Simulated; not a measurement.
# C₂H₃ClGaNO: a spread of methods and bases

Aim: run C₂H₃ClGaNO under a spread of inputs, and see what each costs and gives.

Computed with an electronic-structure code, Gaussian basis. Level: the settings change from run to run.

## 1. The geometry

The geometry comes from an earlier relaxation with PBE0-D4 in a triple-zeta def2 set; it is a stationary point, not always the lowest conformer.

9 atoms, charge 0, spin multiplicity 1.

Atoms are counted from 1 here; the program's logs count them from 0.

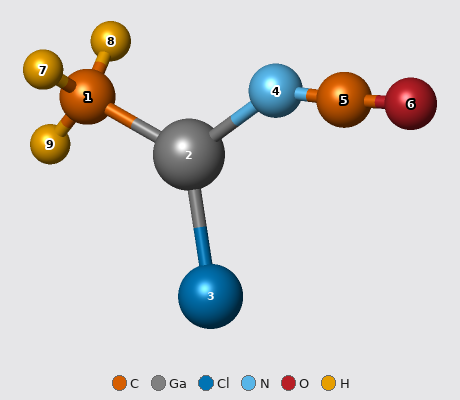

The geometry (colours as in the key); atoms are numbered from 1 in the order of the file.

## 2. B2GP-PLYP/def2-TZVPD

Set apart from the defaults: charge +1, multiplicity 2, atoms shaken by 0.08 Å.

Contents of in.yaml:

```yaml
crystal:
  periodic: [false, false, false]
  atoms:
    - {symbol: C, position_ang: [-0.581744, -1.422925, 0.973145]}
    - {symbol: Ga, position_ang: [0.357588, -0.194817, -0.047296]}
    - {symbol: Cl, position_ang: [2.509009, -0.445883, -0.311237]}
    - {symbol: N, position_ang: [-0.247560, 1.415144, -0.790953]}
    - {symbol: C, position_ang: [0.117954, 2.192625, -1.424171]}
    - {symbol: O, position_ang: [0.388528, 3.230022, -2.076164]}
    - {symbol: H, position_ang: [-0.951917, -0.816809, 1.977244]}
    - {symbol: H, position_ang: [-1.508893, -1.520465, 0.477994]}
    - {symbol: H, position_ang: [-0.047672, -2.286703, 1.162297]}
basis:
  gaussian: {orbitals: def2-TZVPD}
total_charge: 1
magnetization: {spin_polarized: true, initial_magnetization: 1}
hamiltonian: {xc: {name: B2GP-PLYP}}
```

Run with:

```sh
$ dft run in.yaml --threads 4 --pin off --events-out ev --progress --plain --max-ram 10444MiB
```

The log of the run:

```text
Functional definition: B2GP-PLYP
  name "B2GP-PLYP"
  cite "Karton, Tarnopolsky, Lamère, Schatz & Martin, J. Phys. Chem. A 112, 12868 (2008) doi:10.1021/jp801805p"
  cite "Becke, Phys. Rev. A 38, 3098 (1988) doi:10.1103/PhysRevA.38.3098"
  cite "Lee, Yang & Parr, Phys. Rev. B 37, 785 (1988) doi:10.1103/PhysRevB.37.785"
  parameter a = 0.65
  parameter c = 0.36
  exchange = (1 - a)*b88_x + a*exact_x
  correlation = (1 - c)*lyp_c + c*(mp2_os + mp2_ss)
1785 factors; integrals over basis functions are off by at most 9.6e-4 eV
mean field evaluation 1: about -70505.7800 eV, gradient 5.2e1 eV
mean field evaluation 2: about -70505.9491 eV, gradient 5.2e1 eV
mean field evaluation 4: about -70514.1018 eV, gradient 2.3e1 eV
mean field evaluation 8: about -70516.3527 eV, gradient 7.5e-1 eV
mean field evaluation 16: about -70516.3919 eV, gradient 2.5e-1 eV
mean field evaluation 32: about -70517.4174 eV, gradient 1.5e-1 eV
mean field evaluation 64: about -70517.4172 eV, gradient 3.4e-2 eV
mean field -70517.41784176 eV, -2591.4673072620 hartree, gradient 2.0e-6 eV, S^2 0.789792; 4 other end points of the search recorded, 0 dependent functions left out
18 core orbitals not correlated: weight in the atoms' cores, before any rotation towards them, 1.000 or more for the frozen orbitals, at most 0.000 for the correlated occupied ones
reference -70517.41798766 eV, -2591.4673126239 hartree; 21, 20 occupied and 239, 240 virtual orbitals, 1785 factors
second order -33.79315166 eV of doubles, -0.00000000 eV of singles
Total energy: -70529.58352226 eV, -2591.9143877744 hartree
```

Run time: 1.8 min. Hardware: 4 threads of Arm Neoverse V1, shared host; peak memory 1.7 GiB.

⟨S²⟩ 0.790.

## 3. B97/def2-TZVP

Options: charge +1, multiplicity 2, atoms shaken by 0.03 Å, high accuracy.

Contents of in.yaml:

```yaml
crystal:
  periodic: [false, false, false]
  atoms:
    - {symbol: C, position_ang: [-0.642123, -1.381006, 1.001974]}
    - {symbol: Ga, position_ang: [0.428892, -0.179374, 0.001452]}
    - {symbol: Cl, position_ang: [2.511952, -0.480921, -0.348192]}
    - {symbol: N, position_ang: [-0.193939, 1.340945, -0.791994]}
    - {symbol: C, position_ang: [0.134337, 2.321318, -1.411639]}
    - {symbol: O, position_ang: [0.358447, 3.204690, -2.010702]}
    - {symbol: H, position_ang: [-0.953310, -0.926038, 1.945335]}
    - {symbol: H, position_ang: [-1.591275, -1.608079, 0.437400]}
    - {symbol: H, position_ang: [-0.138847, -2.313597, 1.232979]}
basis:
  gaussian: {orbitals: def2-TZVP}
total_charge: 1
magnetization: {spin_polarized: true, initial_magnetization: 1}
hamiltonian: {xc: {name: B97}}
accuracy: high
output: {forces: true}
```

The command is unchanged.

The log of the run, shortened:

```text
Functional definition: B97
  name "B97"
  cite "Becke, J. Chem. Phys. 107, 8554 (1997) doi:10.1063/1.475007"
[...]
      + integral(e_c_pw_opposite_spin*poly(b97_u_opposite, cos0, cos1, cos2))
3790 factors; integrals over basis functions are off by at most 5.5e-8 eV
[...]
mean field -70549.19629026 eV, -2592.6351437043 hartree, gradient 3.3e-8 eV, S^2 0.758740; 8 other end points of the search recorded, 0 dependent functions left out
[...]
reference -70549.19629265 eV, -2592.6351437921 hartree; 39, 38 occupied and 188, 189 virtual orbitals, 3790 factors
Total energy: -70549.19629265 eV, -2592.6351437921 hartree
Atom 0 at    -0.642123    -1.381006     1.001974 Å, force    -1.631855    -0.577592    -0.007152 eV/Å
Atom 1 at     0.428892    -0.179374     0.001452 Å, force    -0.213588    -1.412720     0.933056 eV/Å
Atom 2 at     2.511952    -0.480921    -0.348192 Å, force     0.597946     0.367112    -0.380845 eV/Å
Atom 3 at    -0.193939     1.340945    -0.791994 Å, force    -0.383733    -0.936427     0.712177 eV/Å
Atom 4 at     0.134337     2.321318    -1.411639 Å, force    -1.282832    -4.534725     2.834625 eV/Å
Atom 5 at     0.358447     3.204690    -2.010702 Å, force     1.781148     6.875803    -4.448347 eV/Å
Atom 6 at    -0.953310    -0.926038     1.945335 Å, force     0.051870     0.149063     0.048371 eV/Å
Atom 7 at    -1.591275    -1.608079     0.437400 Å, force     0.867329     0.199463     0.395027 eV/Å
Atom 8 at    -0.138847    -2.313597     1.232979 Å, force     0.213716    -0.129976    -0.086913 eV/Å
Dipole moment:    -0.295914     0.098886     0.041129 e Å
```

Wall time 2.8 min (4 threads of Arm Neoverse V1, shared host); peak memory 2.3 GiB.

Largest force 8.381 eV/Å, ⟨S²⟩ 0.759.

## 4. HF/pcseg-2

Options: atoms shaken by 0.15 Å, finite nuclei, a point charge of 1.00 e beside it, the search for lower states set to off.

Contents of in.yaml:

```yaml
crystal:
  periodic: [false, false, false]
  atoms:
    - {symbol: C, position_ang: [-0.759482, -1.571806, 0.953542]}
    - {symbol: Ga, position_ang: [0.164325, -0.334372, -0.330255]}
    - {symbol: Cl, position_ang: [2.644697, -0.710388, -0.435912]}
    - {symbol: N, position_ang: [0.234678, 1.432241, -0.609883]}
    - {symbol: C, position_ang: [-0.086218, 2.512241, -1.482192]}
    - {symbol: O, position_ang: [0.379752, 3.414597, -2.159046]}
    - {symbol: H, position_ang: [-0.835924, -0.844074, 2.069866]}
    - {symbol: H, position_ang: [-1.706377, -1.637148, 0.524561]}
    - {symbol: H, position_ang: [-0.326037, -2.372801, 1.122770]}
basis:
  gaussian: {orbitals: pcseg-2, nuclear_model: gaussian, point_charges: [{charge: 1.00, position_ang: [5.205, -0.404, 0.737]}]}
hamiltonian: {xc: {name: HF}}
scf: {lower_state_search: off}
```

Same command.

The log of the run:

```text
Functional definition: HF
  name "HF"
  cite "Fock, Z. Phys. 61, 126 (1930) doi:10.1007/BF01340294"
  parent pbe
  exchange = exact_x
  correlation = 0
these checks for a lower state are left out or cut short: stability, starts, cluster_reference, orbital_swaps, neighbouring_geometries, increment
1837 factors; their error is unknown
mean field evaluation 1: about -70459.3935 eV, gradient 5.0e1 eV
mean field evaluation 2: about -70462.5443 eV, gradient 3.7e1 eV
mean field evaluation 4: about -70465.1258 eV, gradient 2.1e0 eV
mean field evaluation 8: about -70465.1415 eV, gradient 1.4e-1 eV
mean field evaluation 16: about -70461.0135 eV, gradient 5.0e1 eV
mean field -70466.75821152 eV, -2589.6056001890 hartree, gradient 2.4e-6 eV, S^2 0.000000; 0 other end points of the search recorded, 0 dependent functions left out
reference -70466.75821152 eV, -2589.6056001890 hartree; 39, 39 occupied and 200, 200 virtual orbitals, 1837 factors
Total energy: -70466.75821152 eV, -2589.6056001890 hartree
Checks for a lower state left out: stability, starts, cluster_reference, orbital_swaps, neighbouring_geometries, increment
```

Run time: 1.6 s. Hardware: 4 threads of Arm Neoverse V1, shared host; peak memory 0.57 GiB.

## 5. BHLYP/def2-mTZVPP

Options: charge -1, multiplicity 2, restricted open-shell orbitals, D3(BJ) with three-body dispersion, relativity set to none, high accuracy.

Contents of in.yaml:

```yaml
crystal:
  periodic: [false, false, false]
  atoms:
    - {symbol: C, position_ang: [-0.649073, -1.399983, 1.002465]}
    - {symbol: Ga, position_ang: [0.459815, -0.181091, -0.016988]}
    - {symbol: Cl, position_ang: [2.550460, -0.471503, -0.375824]}
    - {symbol: N, position_ang: [-0.212866, 1.352849, -0.761311]}
    - {symbol: C, position_ang: [0.108781, 2.310780, -1.413294]}
    - {symbol: O, position_ang: [0.351812, 3.261131, -2.041096]}
    - {symbol: H, position_ang: [-0.927974, -0.929734, 1.947639]}
    - {symbol: H, position_ang: [-1.564427, -1.615511, 0.449310]}
    - {symbol: H, position_ang: [-0.116527, -2.326937, 1.209109]}
basis:
  gaussian: {orbitals: def2-mTZVPP}
total_charge: -1
magnetization: {spin_polarized: false, initial_magnetization: 1}
hamiltonian: {xc: {name: BHLYP}, dispersion: d3bjatm, pseudopotentials: {relativity: none}}
accuracy: high
output: {forces: true}
```

Launched as before.

The log of the run, shortened:

```text
Functional definition: BHLYP
  name "BHLYP"
  cite "Becke, J. Chem. Phys. 98, 1372 (1993) doi:10.1063/1.464304"
  cite "Becke, Phys. Rev. A 38, 3098 (1988) doi:10.1103/PhysRevA.38.3098"
  cite "Lee, Yang & Parr, Phys. Rev. B 37, 785 (1988) doi:10.1103/PhysRevB.37.785"
[...]
3164 factors; integrals over basis functions are off by at most 2.4e-8 eV
[...]
mean field -70561.28539150 eV, -2593.0794099805 hartree, gradient 9.7e-8 eV, S^2 0.750000; 3 other end points of the search recorded, 0 dependent functions left out
[...]
reference -70561.28542155 eV, -2593.0794110850 hartree; 40, 39 occupied and 124, 125 virtual orbitals, 3164 factors
Total energy: -70561.58931539 eV, -2593.0905789775 hartree
Atom 0 at    -0.649073    -1.399983     1.002465 Å, force    -0.681078    -0.195666     0.622885 eV/Å
Atom 1 at     0.459815    -0.181091    -0.016988 Å, force    -0.513891    -0.485115     0.164617 eV/Å
Atom 2 at     2.550460    -0.471503    -0.375824 Å, force     1.485071    -0.175269    -0.227455 eV/Å
Atom 3 at    -0.212866     1.352849    -0.761311 Å, force     0.355795     2.784415    -1.708379 eV/Å
Atom 4 at     0.108781     2.310780    -1.413294 Å, force    -1.033146    -2.719627     1.896002 eV/Å
Atom 5 at     0.351812     3.261131    -2.041096 Å, force     0.305731     1.077824    -0.726730 eV/Å
Atom 6 at    -0.927974    -0.929734     1.947639 Å, force    -0.004120    -0.340115    -0.148029 eV/Å
Atom 7 at    -1.564427    -1.615511     0.449310 Å, force     0.220954    -0.098173     0.184640 eV/Å
Atom 8 at    -0.116527    -2.326937     1.209109 Å, force    -0.135316     0.151726    -0.057551 eV/Å
Dipole moment:    -0.235803    -0.331357     0.290062 e Å
```

It took 19 s on 4 threads of Arm Neoverse V1, shared host; peak memory 1 GiB.

Largest force 3.473 eV/Å.

## 6. BLYP/def2-SVP

Set apart from the defaults: D3(BJ) dispersion, relativity set to none, the search for lower states set to off.

Changes to in.yaml since step 5:

```diff
@@ -13,7 +13,5 @@
 basis:
-  gaussian: {orbitals: def2-mTZVPP}
-total_charge: -1
-magnetization: {spin_polarized: false, initial_magnetization: 1}
-hamiltonian: {xc: {name: BHLYP}, dispersion: d3bjatm, pseudopotentials: {relativity: none}}
-accuracy: high
+  gaussian: {orbitals: def2-SVP}
+hamiltonian: {xc: {name: BLYP}, dispersion: d3bj, pseudopotentials: {relativity: none}}
+scf: {lower_state_search: off}
 output: {forces: true}
```

Same command.

The log of the run, shortened:

```text
Functional definition: BLYP
  name "BLYP"
  cite "Becke, Phys. Rev. A 38, 3098 (1988) doi:10.1103/PhysRevA.38.3098"
  cite "Lee, Yang & Parr, Phys. Rev. B 37, 785 (1988) doi:10.1103/PhysRevB.37.785"
[...]
1355 factors; their error is unknown
[...]
mean field -70548.60460815 eV, -2592.6133997878 hartree, gradient 1.2e-6 eV, S^2 0.000000; 0 other end points of the search recorded, 0 dependent functions left out
[...]
reference -70548.60493782 eV, -2592.6134119028 hartree; 39, 39 occupied and 82, 82 virtual orbitals, 1355 factors
Total energy: -70549.03589977 eV, -2592.6292494625 hartree
Atom 0 at    -0.649073    -1.399983     1.002465 Å, force     0.055476     0.037644    -0.052550 eV/Å
Atom 1 at     0.459815    -0.181091    -0.016988 Å, force    -0.239803    -0.107451     0.127567 eV/Å
Atom 2 at     2.550460    -0.471503    -0.375824 Å, force     0.636416    -0.092430    -0.106683 eV/Å
Atom 3 at    -0.212866     1.352849    -0.761311 Å, force    -0.595792    -1.188181     0.858759 eV/Å
Atom 4 at     0.108781     2.310780    -1.413294 Å, force     0.031048    -0.012485    -0.000853 eV/Å
Atom 5 at     0.351812     3.261131    -2.041096 Å, force     0.418301     1.677354    -1.105111 eV/Å
Atom 6 at    -0.927974    -0.929734     1.947639 Å, force    -0.125774     0.253967     0.470341 eV/Å
Atom 7 at    -1.564427    -1.615511     0.449310 Å, force    -0.454935    -0.099957    -0.293383 eV/Å
Atom 8 at    -0.116527    -2.326937     1.209109 Å, force     0.275063    -0.468461     0.101914 eV/Å
Dipole moment:    -0.312907    -0.470003     0.364557 e Å
Checks for a lower state left out: stability, starts, cluster_reference, orbital_swaps, neighbouring_geometries, increment
```

Run time: 0.9 s. Hardware: 4 threads of Arm Neoverse V1, shared host; peak memory 0.48 GiB.

Largest force 2.052 eV/Å, dipole 3.23 D.

[end of part 1 of 2]
